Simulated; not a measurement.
Consider YbP (Fm-3m), space group Fm-3m.

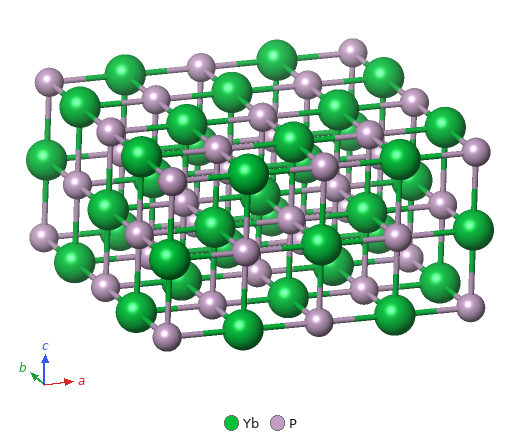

The structure (ytterbium green, phosphorus pink). 2×2×1 conventional cells are drawn. Some periodic images of atoms are drawn too.

```cif
data_structure
_symmetry_space_group_name_H-M 'P 1'
_symmetry_Int_Tables_number 1
_cell_length_a 3.9640
_cell_length_b 3.9640
_cell_length_c 3.9640
_cell_angle_alpha 60.000
_cell_angle_beta 60.000
_cell_angle_gamma 60.000
_cell_volume 44.05
loop_
_atom_site_label
_atom_site_type_symbol
_atom_site_fract_x
_atom_site_fract_y
_atom_site_fract_z
_atom_site_occupancy
Yb1 Yb 0.50000 0.50000 0.50000 1
P2 P 0.00000 0.00000 0.00000 1
```

Method: DFT PBEsol+U, scalar-relativistic, plane waves, PAW. Settings: cutoff 420 eV, 16×16×16 k-mesh, 4×4×4 q-mesh, Methfessel-Paxton occupations, smearing width 0.2 eV, U eff Yb: 6.0 eV, Hubbard terms Yb f U_eff 6 eV. With no gap, or one that is small against the smearing, the frequencies hang on the k mesh and the smearing, most of all near Kohn anomalies. The phonon runs are without spin polarisation, although the cell has an odd electron count. Spin-orbit coupling is left out, which can matter for the heavy elements here. A phonon run warned that its eigensolver left some bands unconverged in a pass.

Phonopy on the run's constants, 17x17x17 mesh, Gaussian sigma 2.0 cm-1. Interpolated from a 4×4×4 q mesh.

Q: What does the calculation give for the partial phonon density of states against wavenumber?

The top quarter of the spectrum is 90 % motion of P, the lightest element. The most distinct maxima of the partial phonon density of states (P) lie at 199, 214 and 236 cm⁻¹, the highest at 236 cm⁻¹.

The partial phonon density of states has structure finer than the step of the table below, so its rows give means over 20 cm⁻¹, whole bins alone (the curve runs from -10 to 264 cm⁻¹). Peaks (cm⁻¹: height): P 198.6: 0.0557, 214.1: 0.0435, 236.5: 0.0774; Yb 96.9: 0.0563, 108.9: 0.0587, 236.5: 0.0123.

Partial phonon density of states against wavenumber; means over each step; values in 1/cm⁻¹/cell:

| wavenumber (cm⁻¹) | P | Yb |
| --- | --- | --- |
| 0 | 4.0e-5 | 2.2e-4 |
| 20 | 4.7e-4 | 0.00253 |
| 40 | 0.00124 | 0.00683 |
| 60 | 0.00382 | 0.0234 |
| 80 | 0.00534 | 0.0428 |
| 100 | 0.00277 | 0.0520 |
| 120 | 1.6e-4 | 0.00835 |
| 140 | 0 | 0 |
| 160 | 2.4e-4 | 1.8e-6 |
| 180 | 0.00973 | 2.4e-4 |
| 200 | 0.0427 | 0.00201 |
| 220 | 0.0399 | 0.00475 |
| 240 | 0.0436 | 0.00685 |

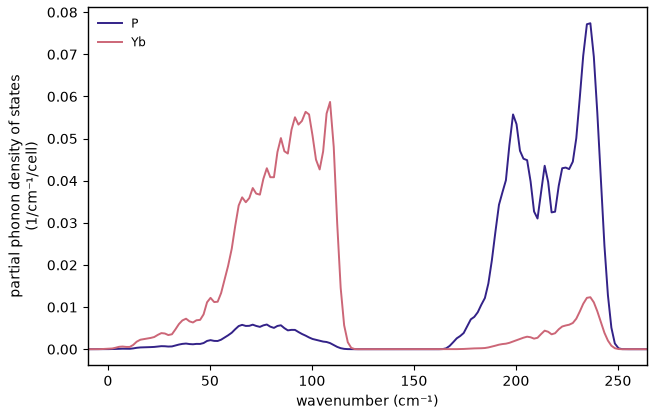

Partial phonon density of states against wavenumber.

Measured cost: 5.6 min on 8 threads of Intel Xeon 6975P-C (Granite Rapids), shared host (DFPT phonons, PBEsol+U, YbP, 2 atoms, k-mesh 16×16×16, cutoff 420 eV, q-mesh 4×4×4).

[Logs are printed without paths, hosts, clocks, repeated set-up lines and the standing remarks that a program may print on its own settings, such as how far it seeks lower states.]

[Hosts, paths, dates, database ids (printed as entryN), source tags and the programs' standing remarks are cut or masked in the printed files.]
